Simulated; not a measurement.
**V_N-Pt_Al in AlN (P6_3mc), charge 0**

Aim: the structure, spin and electronic states of V_N-Pt_Al in AlN (P6_3mc) with charge 0. The model is a cell of 72 host atoms with 1 site emptied and Pt put on another atom's site.

Program: an electronic-structure code. Level of theory: plane-wave PAW DFT, r2SCAN; relaxation and single points of a defect supercell. Results are calculated unless marked as measured.

## Step 1: Set-up

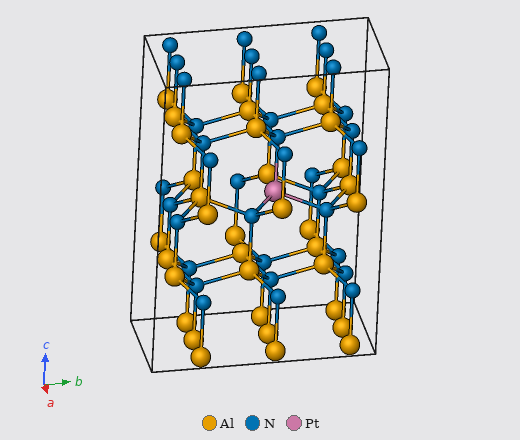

The starting structure, seen slightly off an axis (aluminium orange, nitrogen blue, platinum pink).

The cell holds 71 atoms: 35 Al, 35 N and 1 Pt. Cell: a = 9.320 Å, b = 9.320 Å, c = 9.956 Å, α = 90.0°, β = 90.0°, γ = 120.0°. It derives from AlN (space group P6_3mc). Nearest the centre at fractional (0.667, 0.500, 0.470): Pt57 at 0.94 Å, Al33 at 2.37 Å, N63 at 2.37 Å, Al26 at 2.39 Å, N66 at 2.39 Å, N58 at 2.39 Å, Al34 at 2.39 Å, N59 at 2.92 Å.

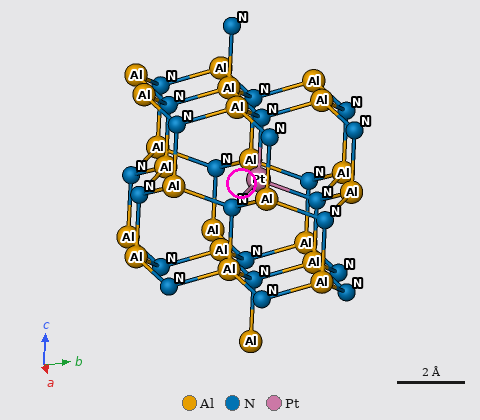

The atoms within 5 Å of the centre. A ring marks the centre wherever it is empty.

Structure file:

```xyz
71
Lattice="9.3196 0.0000 0.0000 -4.6598 8.0710 0.0000 0.0000 0.0000 9.9565" Properties=species:S:1:pos:R:3 pbc="T T T"
Al    1.5533    0.8968    2.4852
Al    0.0000    1.7936    4.9743
N     1.5533    0.8968    4.3848
N     0.0000    1.7936    1.8957
Al    1.5533    0.8968    7.4634
Al    0.0000    1.7936    9.9525
N     1.5533    0.8968    9.3631
N     0.0000    1.7936    6.8739
Al    0.0000    3.5871    2.4852
Al   -1.5533    4.4839    4.9743
N     0.0000    3.5871    4.3848
N    -1.5533    4.4839    1.8957
Al    0.0000    3.5871    7.4634
Al   -1.5533    4.4839    9.9525
N     0.0000    3.5871    9.3631
N    -1.5533    4.4839    6.8739
Al   -1.5533    6.2774    2.4852
Al   -3.1065    7.1742    4.9743
N    -1.5533    6.2774    4.3848
N    -3.1065    7.1742    1.8957
Al   -1.5533    6.2774    7.4634
Al   -3.1065    7.1742    9.9525
N    -1.5533    6.2774    9.3631
N    -3.1065    7.1742    6.8739
Al    4.6598    0.8968    2.4852
Al    3.1065    1.7936    4.9743
N     4.6598    0.8968    4.3848
N     3.1065    1.7936    1.8957
Al    4.6598    0.8968    7.4634
Al    3.1065    1.7936    9.9525
N     4.6598    0.8968    9.3631
N     3.1065    1.7936    6.8739
Al    3.1065    3.5871    2.4852
Al    1.5533    4.4839    4.9743
N     1.5533    4.4839    1.8957
Al    3.1065    3.5871    7.4634
Al    1.5533    4.4839    9.9525
N     3.1065    3.5871    9.3631
N     1.5533    4.4839    6.8739
Al    1.5533    6.2774    2.4852
Al    0.0000    7.1742    4.9743
N     1.5533    6.2774    4.3848
N     0.0000    7.1742    1.8957
Al    1.5533    6.2774    7.4634
Al    0.0000    7.1742    9.9525
N     1.5533    6.2774    9.3631
N     0.0000    7.1742    6.8739
Al    7.7663    0.8968    2.4852
Al    6.2130    1.7936    4.9743
N     7.7663    0.8968    4.3848
N     6.2130    1.7936    1.8957
Al    7.7663    0.8968    7.4634
Al    6.2130    1.7936    9.9525
N     7.7663    0.8968    9.3631
N     6.2130    1.7936    6.8739
Al    6.2130    3.5871    2.4852
Pt    4.6598    4.4839    4.9743
N     6.2130    3.5871    4.3848
N     4.6598    4.4839    1.8957
Al    6.2130    3.5871    7.4634
Al    4.6598    4.4839    9.9525
N     6.2130    3.5871    9.3631
N     4.6598    4.4839    6.8739
Al    4.6598    6.2774    2.4852
Al    3.1065    7.1742    4.9743
N     4.6598    6.2774    4.3848
N     3.1065    7.1742    1.8957
Al    4.6598    6.2774    7.4634
Al    3.1065    7.1742    9.9525
N     4.6598    6.2774    9.3631
N     3.1065    7.1742    6.8739
```

The host's dielectric constants go in as inputs: (4.49, 4.49, 4.72) for the electrons alone, (8.15, 8.15, 9.65) with the ions, computed on the host (DFPT, PBEsol, on the r2SCAN cell), and a cell off the functional's own equilibrium shifts the ionic part.

The cell's shortest repeat is 9.3 Å.

## Step 2: Relaxation, r2SCAN

Random displacements of about 0.05 Å break the site symmetry at the start, so that the relaxation can reach a distorted minimum if there is one. Forces are taken at one point at (¼, ¼, ¼).

q0.relax/input.yaml

```yaml
crystal:
  lattice:
    - [9.31956554, 9.0e-08, 0.0]
    - [-4.65978284, 8.07098046, 0.0]
    - [0.0, 0.0, 9.95647772]
  atoms:
    - { symbol: Al, position: [0.22222222, 0.11111111, 0.24960167] }
    - { symbol: Al, position: [0.11111111, 0.22222222, 0.49960167] }
    - { symbol: "N", position: [0.22222222, 0.11111111, 0.44039833] }
    - { symbol: "N", position: [0.11111111, 0.22222222, 0.19039833] }
    - { symbol: Al, position: [0.22222222, 0.11111111, 0.74960167] }
    - { symbol: Al, position: [0.11111111, 0.22222222, 0.99960167] }
    - { symbol: "N", position: [0.22222222, 0.11111111, 0.94039833] }
    - { symbol: "N", position: [0.11111111, 0.22222222, 0.69039833] }
    - { symbol: Al, position: [0.22222222, 0.44444444, 0.24960167] }
    - { symbol: Al, position: [0.11111111, 0.55555556, 0.49960167] }
    - { symbol: "N", position: [0.22222222, 0.44444444, 0.44039833] }
    - { symbol: "N", position: [0.11111111, 0.55555556, 0.19039833] }
    - { symbol: Al, position: [0.22222222, 0.44444444, 0.74960167] }
    - { symbol: Al, position: [0.11111111, 0.55555556, 0.99960167] }
    - { symbol: "N", position: [0.22222222, 0.44444444, 0.94039833] }
    - { symbol: "N", position: [0.11111111, 0.55555556, 0.69039833] }
    - { symbol: Al, position: [0.22222222, 0.77777778, 0.24960167] }
    - { symbol: Al, position: [0.11111111, 0.88888889, 0.49960167] }
    - { symbol: "N", position: [0.22222222, 0.77777778, 0.44039833] }
    - { symbol: "N", position: [0.11111111, 0.88888889, 0.19039833] }
    - { symbol: Al, position: [0.22222222, 0.77777778, 0.74960167] }
    - { symbol: Al, position: [0.11111111, 0.88888889, 0.99960167] }
    - { symbol: "N", position: [0.22222222, 0.77777778, 0.94039833] }
    - { symbol: "N", position: [0.11111111, 0.88888889, 0.69039833] }
    - { symbol: Al, position: [0.55555556, 0.11111111, 0.24960167] }
    - { symbol: Al, position: [0.44444444, 0.22222222, 0.49960167] }
    - { symbol: "N", position: [0.55555556, 0.11111111, 0.44039833] }
    - { symbol: "N", position: [0.44444444, 0.22222222, 0.19039833] }
    - { symbol: Al, position: [0.55555556, 0.11111111, 0.74960167] }
    - { symbol: Al, position: [0.44444444, 0.22222222, 0.99960167] }
    - { symbol: "N", position: [0.55555556, 0.11111111, 0.94039833] }
    - { symbol: "N", position: [0.44444444, 0.22222222, 0.69039833] }
    - { symbol: Al, position: [0.55555556, 0.44444444, 0.24960167] }
    - { symbol: Al, position: [0.44444444, 0.55555556, 0.49960167] }
    - { symbol: "N", position: [0.44444444, 0.55555556, 0.19039833] }
    - { symbol: Al, position: [0.55555556, 0.44444444, 0.74960167] }
    - { symbol: Al, position: [0.44444444, 0.55555556, 0.99960167] }
    - { symbol: "N", position: [0.55555556, 0.44444444, 0.94039833] }
    - { symbol: "N", position: [0.44444444, 0.55555556, 0.69039833] }
    - { symbol: Al, position: [0.55555556, 0.77777778, 0.24960167] }
    - { symbol: Al, position: [0.44444444, 0.88888889, 0.49960167] }
    - { symbol: "N", position: [0.55555556, 0.77777778, 0.44039833] }
    - { symbol: "N", position: [0.44444444, 0.88888889, 0.19039833] }
    - { symbol: Al, position: [0.55555556, 0.77777778, 0.74960167] }
    - { symbol: Al, position: [0.44444444, 0.88888889, 0.99960167] }
    - { symbol: "N", position: [0.55555556, 0.77777778, 0.94039833] }
    - { symbol: "N", position: [0.44444444, 0.88888889, 0.69039833] }
    - { symbol: Al, position: [0.88888889, 0.11111111, 0.24960167] }
    - { symbol: Al, position: [0.77777778, 0.22222222, 0.49960167] }
    - { symbol: "N", position: [0.88888889, 0.11111111, 0.44039833] }
    - { symbol: "N", position: [0.77777778, 0.22222222, 0.19039833] }
    - { symbol: Al, position: [0.88888889, 0.11111111, 0.74960167] }
    - { symbol: Al, position: [0.77777778, 0.22222222, 0.99960167] }
    - { symbol: "N", position: [0.88888889, 0.11111111, 0.94039833] }
    - { symbol: "N", position: [0.77777778, 0.22222222, 0.69039833] }
    - { symbol: Al, position: [0.88888889, 0.44444444, 0.24960167] }
    - { symbol: Pt, position: [0.77777778, 0.55555556, 0.49960167] }
    - { symbol: "N", position: [0.88888889, 0.44444444, 0.44039833] }
    - { symbol: "N", position: [0.77777778, 0.55555556, 0.19039833] }
    - { symbol: Al, position: [0.88888889, 0.44444444, 0.74960167] }
    - { symbol: Al, position: [0.77777778, 0.55555556, 0.99960167] }
    - { symbol: "N", position: [0.88888889, 0.44444444, 0.94039833] }
    - { symbol: "N", position: [0.77777778, 0.55555556, 0.69039833] }
    - { symbol: Al, position: [0.88888889, 0.77777778, 0.24960167] }
    - { symbol: Al, position: [0.77777778, 0.88888889, 0.49960167] }
    - { symbol: "N", position: [0.88888889, 0.77777778, 0.44039833] }
    - { symbol: "N", position: [0.77777778, 0.88888889, 0.19039833] }
    - { symbol: Al, position: [0.88888889, 0.77777778, 0.74960167] }
    - { symbol: Al, position: [0.77777778, 0.88888889, 0.99960167] }
    - { symbol: "N", position: [0.88888889, 0.77777778, 0.94039833] }
    - { symbol: "N", position: [0.77777778, 0.88888889, 0.69039833] }
  host:
    repeats: [3, 3, 2]
    atoms:
      - { symbol: Al, position: [0.66666667, 0.33333333, 0.49920333] }
      - { symbol: Al, position: [0.33333333, 0.66666667, 0.99920333] }
      - { symbol: "N", position: [0.66666667, 0.33333333, 0.88079667] }
      - { symbol: "N", position: [0.33333333, 0.66666667, 0.38079667] }
basis:
  ecutwfc: 500
  xc_grid: 2
hamiltonian:
  xc: r2scan
  pseudopotentials: { kind: paw, paw: { folder: soft_1 } }
kpoints:
  mp_grid: { grid: [1, 1, 1], shift: [0.25, 0.25, 0.25] }
scf:
  occupations: { method: fixed }
  max_iter: 60
output:
  forces: true
  charged_corrections:
    epsilon: [4.49, 4.49, 4.72]
    static_epsilon: [8.15, 8.15, 9.65]
    defect_position: [0.666667, 0.5, 0.47]
relax:
  f_tol: 0.02
  max_steps: 80
  random_displacement: { amplitude: 0.05, seed: 6481 }
checkpoint:
  write: "../q0.relax.run"
  compress: false
  write_wavefunctions: true
  write_every: 100000
```

On the command line:

```sh
dft run input.yaml --threads 4 --pin off --max-ram 15073MiB --backend cpu --events-out ev --progress --plain --runs-dir out
```

Numbers of over 12 decimals in the logs are rounded to 6 here.

The program printed:

```text
[... repeated set-up lines and file paths are left out, and long positions are rounded to six places ...]
Engine: dft, aarch64-unknown-linux-gnu
Pseudopotentials: kind: paw
Pseudopotential: Al, paw, valence charge 3, recommended cutoff 500 eV (meta_gga), soft_1/Al.paw
Pseudopotential: N, paw, valence charge 5, recommended cutoff 500 eV (meta_gga), soft_1/N.paw
Pseudopotential: Pt, paw, valence charge 18, recommended cutoff 500 eV (meta_gga), soft_1/Pt.paw
Functional definition: r2SCAN
  parameter k0 = 0.174
  parameter k1 = 0.065
  parameter a1 = 4.9479
  exchange = r2scan_x(k0 = k0, k1 = k1, a1 = a1)
  correlation = r2scan_c
Crystal: 71 atoms, lattice volume = 748.907 Å³
Basis set: ecut = 500 eV, 18913 PW (Γ), exchange–correlation on 144×144×150 points (8 copies of the dense FFT grid, shifted against one another)
Bands: 220, of which v1, the nominal top of the filled ones, is band 149 counted from 1 (148 counted from 0)
Symmetry: 1 space group operations
k-points: 1
Non-local potential: Al, projectors of the file, l = 0: 2, l = 1: 2, l = 2: 1
Non-local potential: N, projectors of the file, l = 0: 2, l = 1: 2, l = 2: 1
Non-local potential: Pt, projectors of the file, l = 0: 3, l = 1: 2, l = 2: 2, l = 3: 1
PAW form: soft (Blöchl's): semilocal exchange-correlation on the pseudo side does not see the compensation charge
PAW frozen core: Al, regenerated for the run's functional (the file was generated under x = pbe(κ = 0.804, μ = 0.219515), c = pbe(β = 0.066725))
PAW frozen core: N, regenerated for the run's functional (the file was generated under x = pbe(κ = 0.804, μ = 0.219515), c = pbe(β = 0.066725))
PAW frozen core: Pt, regenerated for the run's functional (the file was generated under x = pbe(κ = 0.804, μ = 0.219515), c = pbe(β = 0.066725))
PAW one-centre angular grid: Al, 302 points (default); XC on 160 Gauss nodes
PAW one-centre angular grid: N, 302 points (default); XC on 160 Gauss nodes
PAW one-centre angular grid: Pt, 590 points (default); XC on 160 Gauss nodes
Initial density: superposition of atomic densities (chi_scale 0.1, normalization cell, long waves kept (reshape's long-wave potential 0.24 eV rms))
Initial wavefunctions: pseudopotential atomic-orbital guess
Functional: x = r2scan, c = r2scan; τ floored in thin density (d = 2e-4 eV/Å³)
SCF iter   1: F=—  HF=-45060.382628 eV  |F-HF|=—  |Δ(HF+E_count)|=         —  Δρ=1.33e-1  dr2=1.61e2  dr2_τ=1.90e1  ethr=3.10e-3  ⟨swp⟩=6.0  Hψ=826  notcnv=0  defer=67
preconditioner: auto → Resta (q_TF=auto, 2.340 Å⁻¹)  ε∞=3.4  [insulator: Δε(μ)=0.111 eV  Ē_g=14.895 eV  n_scr=162 (ndim 8)  ℏωp=23.1 eV  f_vac=0.000  ε∞_Penn≈3.4]
SCF iter   2: F=—  HF=-45021.982354 eV  |F-HF|=—  |Δ(HF+E_count)|=    3.84e1  Δρ=4.73e-2  dr2=1.17e1  dr2_τ=3.95e0  ethr=3.10e-3  ⟨swp⟩=4.0  Hψ=529  notcnv=0  defer=67
SCF iter   3: F=—  HF=-45025.401935 eV  |F-HF|=—  |Δ(HF+E_count)|=    3.42e0  Δρ=2.53e-2  dr2=3.37e0  dr2_τ=3.00e-1  ethr=3.10e-3  ⟨swp⟩=3.0  Hψ=380  notcnv=0  defer=67
SCF iter   4: F=—  HF=-45026.035844 eV  |F-HF|=—  |Δ(HF+E_count)|=   6.34e-1  Δρ=1.63e-2  dr2=2.33e0  dr2_τ=4.08e-1  ethr=1.13e-3  ⟨swp⟩=3.0  Hψ=382  notcnv=0  defer=68
SCF iter   5: F=—  HF=-45025.680098 eV  |F-HF|=—  |Δ(HF+E_count)|=   3.56e-1  Δρ=2.67e-3  dr2=4.03e-2  dr2_τ=6.71e-3  ethr=7.83e-4  ⟨swp⟩=3.0  Hψ=380  notcnv=0  defer=68
SCF iter   6: F=—  HF=-45025.678180 eV  |F-HF|=—  |Δ(HF+E_count)|=   1.92e-3  Δρ=1.55e-3  dr2=1.08e-2  dr2_τ=1.19e-3  ethr=1.35e-5  ⟨swp⟩=3.0  Hψ=296  notcnv=0  defer=69
SCF iter   7: F=—  HF=-45025.680249 eV  |F-HF|=—  |Δ(HF+E_count)|=   2.07e-3  Δρ=2.03e-3  dr2=1.79e-2  dr2_τ=2.00e-3  ethr=3.63e-6  ⟨swp⟩=2.0  Hψ=304  notcnv=0  defer=69
SCF iter   8: F=—  HF=-45025.679110 eV  |F-HF|=—  |Δ(HF+E_count)|=   1.14e-3  Δρ=6.23e-4  dr2=1.72e-3  dr2_τ=7.90e-5  ethr=3.63e-6  ⟨swp⟩=2.0  Hψ=159  notcnv=0  defer=69
SCF iter   9: F=—  HF=-45025.678488 eV  |F-HF|=—  |Δ(HF+E_count)|=   6.22e-4  Δρ=1.15e-4  dr2=7.72e-5  dr2_τ=5.59e-6  ethr=5.76e-7  ⟨swp⟩=2.0  Hψ=221  notcnv=0  defer=67
SCF iter  10: F=—  HF=-45025.678486 eV  |F-HF|=—  |Δ(HF+E_count)|=   1.68e-6  Δρ=7.33e-5  dr2=2.53e-5  dr2_τ=3.12e-6  ethr=2.59e-8  ⟨swp⟩=2.0  Hψ=285  notcnv=0  defer=67
SCF iter  11: F=-45025.678483 eV  HF=-45025.678485 eV  |F-HF|=2.34e-6  |Δ(HF+E_count)|=   1.39e-6  Δρ=3.25e-5  dr2=4.90e-6  dr2_τ=1.95e-7  ethr=3.36e-9  ⟨swp⟩=4.0  Hψ=523  notcnv=0
SCF 1 converged in 11 iterations: F = -45025.678483 eV  dr2 = 4.90e-6
  greatest PAW one-centre occupation: 1.000 electrons in one spin orbital (limit 2), on the Pt atom at site 56 (counted from 0), in its partial waves of l = 0
relax step   1: F+E_penalty+E_count = -45025.67848267 eV  Δ(F+E_penalty+E_count) = +0.000e0 eV  max|allowed force component| = 4.899e0 eV/Å  Δτ_max = 0.0000 Å  (11 SCF iters, dr2 threshold 1.00e-5 eV, accepted)
[...]
relax step   2: F+E_penalty+E_count = -45028.42486817 eV  Δ(F+E_penalty+E_count) = -2.746e0 eV  max|allowed force component| = 2.026e0 eV/Å  Δτ_max = 0.1675 Å  (7 SCF iters, dr2 threshold 1.00e-4 eV, accepted)
relax step   3: F+E_penalty+E_count = -45029.60892138 eV  Δ(F+E_penalty+E_count) = -1.184e0 eV  max|allowed force component| = 1.650e0 eV/Å  Δτ_max = 0.1930 Å  (7 SCF iters, dr2 threshold 1.00e-4 eV, accepted)
relax step   4: F+E_penalty+E_count = -45030.04496841 eV  Δ(F+E_penalty+E_count) = -4.360e-1 eV  max|allowed force component| = 7.123e-1 eV/Å  Δτ_max = 0.2000 Å  (7 SCF iters, dr2 threshold 1.00e-4 eV, accepted)
relax step   5: F+E_penalty+E_count = -45030.24543435 eV  Δ(F+E_penalty+E_count) = -2.005e-1 eV  max|allowed force component| = 8.917e-1 eV/Å  Δτ_max = 0.1956 Å  (7 SCF iters, dr2 threshold 9.45e-5 eV, accepted)
relax step   6: F+E_penalty+E_count = -45030.22276320 eV  Δ(F+E_penalty+E_count) = +2.267e-2 eV  max|allowed force component| = 7.279e-1 eV/Å  Δτ_max = 0.2000 Å  (7 SCF iters, dr2 threshold 1.00e-4 eV, rejected (line search))
relax step   7: F+E_penalty+E_count = -45030.32796744 eV  Δ(F+E_penalty+E_count) = -8.253e-2 eV  max|allowed force component| = 5.023e-1 eV/Å  Δτ_max = 0.1000 Å  (9 SCF iters, accepted)
relax step   8: F+E_penalty+E_count = -45030.34867694 eV  Δ(F+E_penalty+E_count) = -2.071e-2 eV  max|allowed force component| = 1.253e-1 eV/Å  Δτ_max = 0.0335 Å  (5 SCF iters, dr2 threshold 8.01e-5 eV, accepted)
relax step   9: F+E_penalty+E_count = -45030.35019103 eV  Δ(F+E_penalty+E_count) = -1.514e-3 eV  max|allowed force component| = 2.617e-2 eV/Å  Δτ_max = 0.0126 Å  (6 SCF iters, dr2 threshold 9.82e-7 eV, accepted)
[...]
relax step  10: F+E_penalty+E_count = -45030.35037024 eV  Δ(F+E_penalty+E_count) = -1.792e-4 eV  max|allowed force component| = 7.161e-3 eV/Å  Δτ_max = 0.0031 Å  (6 SCF iters, accepted)
NSCF: frozen V_eff on 1 k-points
the band table was solved once a step of the walk had ended and its energy, with any forces and stress, was formed, with the checks that follow a solve (1197 applications of the Hamiltonian). They found nothing against the state; [...]
iter 1 solved again at ethr=1.30e-11 eV; its pass at ethr=3.10e-3 eV (dr2=3.88e-8 eV) is discarded
SCF iter   1: F=—  HF=-45030.350370 eV  |F-HF|=—  |Δ(HF+E_count)|=         —  Δρ=2.32e-6  dr2=3.92e-8  dr2_τ=5.75e-9  ethr=1.30e-11  ⟨swp⟩=1.0  Hψ=610  notcnv=0
SCF iter   2: F=-45030.350370 eV  HF=-45030.350370 eV  |F-HF|=1.19e-9  |Δ(HF+E_count)|=  6.04e-10  Δρ=1.19e-6  dr2=9.26e-9  dr2_τ=1.41e-9  ethr=1.30e-11  ⟨swp⟩=3.0  Hψ=521  notcnv=0
SCF 11 converged in 2 iterations: F = -45030.350370 eV  dr2 = 9.26e-9
NSCF: frozen V_eff on 1 k-points
the band table was solved once a step of the walk had ended and its energy, with any forces and stress, was formed, with the checks that follow a solve (776 applications of the Hamiltonian). They found nothing against the state; [...]
SCF converged after 2 iterations
Free energy (F): -45030.350370 eV
Harris-Foulkes:  -45030.350370 eV  (|F-HF|=1.19e-9)
Internal energy: -45030.350370 eV  (E = F + TS)
E sigma→0 (E₀):  -45030.350370 eV
Fermi energy:    8.192535 eV
--- Per-component energies (eV) ---
  E_band       = 54.546166
  E_kinetic    = 6109.387414
  E_local      = -10491.605072  (includes V_loc(G=0)·N_el)
  E_nonlocal   = 1732.533321
  E_hartree    = 4038.377253
  E_xc         = -3587.595380
  E_vxc        = -4421.861796  (∫ρ·V_xc dr)
  E_paw        = -30682.737785  (= ΣΔE_a)
  E_vpaw       = -1190.541440  (= ΣTr[D̂ρ^β])
  E_aug_tail   = 0.001066  (compensation charges beyond the density's cutoff)
  E_vtau       = 239.879870  (kinetic-family band-sum trace: ∫τ·v_τ [+ j·A + Jᵃ·Aᵃ] dr)
  E_ewald      = -12145.341020
  E_core_change = -3.370168  (= ΣΔE_core)
  E_smearing   = -0.000000  (= −TS)
  E_closure    = -0.000000  (closes the sum)
  Σ components = -45030.350370   (vs F -45030.350370, Δ=0.00e0)
--- Forces (eV/Å), atoms counted from 1 ---
  atom   1  Al    -0.00007301    -0.00087436    -0.00053838
  atom   2  Al    -0.00200492    -0.00036733     0.00137639
  [... 23 atoms left out ...]
  atom  26  Al     0.00225136    -0.00023353    -0.00061004
  [... 6 atoms left out ...]
  atom  33  Al     0.00007842    -0.00089358    -0.00668031
  atom  34  Al     0.00319897     0.00112107    -0.00161662
  [... 1 atom left out ...]
  atom  36  Al     0.00237927     0.00046471    -0.00199490
  [... 20 atoms left out ...]
  atom  57  Pt    -0.00078622     0.00271665     0.00464250
  atom  58  N      0.00009392     0.00139384    -0.00246779
  atom  59  N      0.00100114     0.00101844    -0.00124234
  [... 3 atoms left out ...]
  atom  63  N      0.00029378     0.00022312     0.00204835
  atom  64  Al     0.00096213    -0.00169260     0.00048480
  [... 1 atom left out ...]
  atom  66  N      0.00026114    -0.00227826    -0.00170382
  [... 5 atoms left out ...]
  max |Σ_I F_I| component: 3.55e-2 eV/Å
--- Band table (eV) ---
  k-point 0: bands = ["-91.9125", "-45.8337", "-45.4033", "-45.0586", [... 212 left out ...] "17.9542", "18.0040", "18.0722", "18.1206"]
--- Relaxed structure (10 steps of the walk, 9 accepted, 0 SCFs on fresh bases) ---
  F+E_penalty+E_count = -45030.35037024 eV   max|allowed force component| = 7.161e-3 eV/Å
  atoms:
    - { symbol: Al, position: [0.223009, 0.110581, 0.252815] }
    - { symbol: Al, position: [0.118260, 0.225480, 0.499977] }
    [... 23 atoms left out ...]
    - { symbol: Al, position: [0.461540, 0.228663, 0.503639] }
    [... 6 atoms left out ...]
    - { symbol: Al, position: [0.548304, 0.441251, 0.239258] }
    - { symbol: Al, position: [0.461498, 0.566003, 0.503637] }
    [... 1 atom left out ...]
    - { symbol: Al, position: [0.548956, 0.440868, 0.750312] }
    [... 20 atoms left out ...]
    - { symbol: Pt, position: [0.708992, 0.518862, 0.466973] }
    - { symbol: N, position: [0.902937, 0.438423, 0.440591] }
    - { symbol: N, position: [0.776326, 0.554454, 0.206226] }
    [... 3 atoms left out ...]
    - { symbol: N, position: [0.764494, 0.547732, 0.682929] }
    - { symbol: Al, position: [0.893234, 0.785125, 0.256003] }
    [... 1 atom left out ...]
    - { symbol: N, position: [0.902969, 0.799980, 0.439554] }
    [... 5 atoms left out ...]
```

Wall time 2.1 min (4 threads of Arm Neoverse V2, shared host); peak memory 1.7 GiB; 8 min of CPU time.

(Continued in part 2 of 2.)

[Logs are printed without paths, hosts, clocks, repeated set-up lines and the standing remarks that a program may print on its own settings, such as how far it seeks lower states.]

[Hosts, paths, dates, database ids (printed as entryN), source tags and the programs' standing remarks are cut or masked in the printed files.]

[A defect's name tells the site on which it was built; relaxed atoms can leave that site.]

[For some hosts the program warned that the k-mesh of the response run may be too coarse for force constants and the static dielectric constant; such warnings are not shown here.]
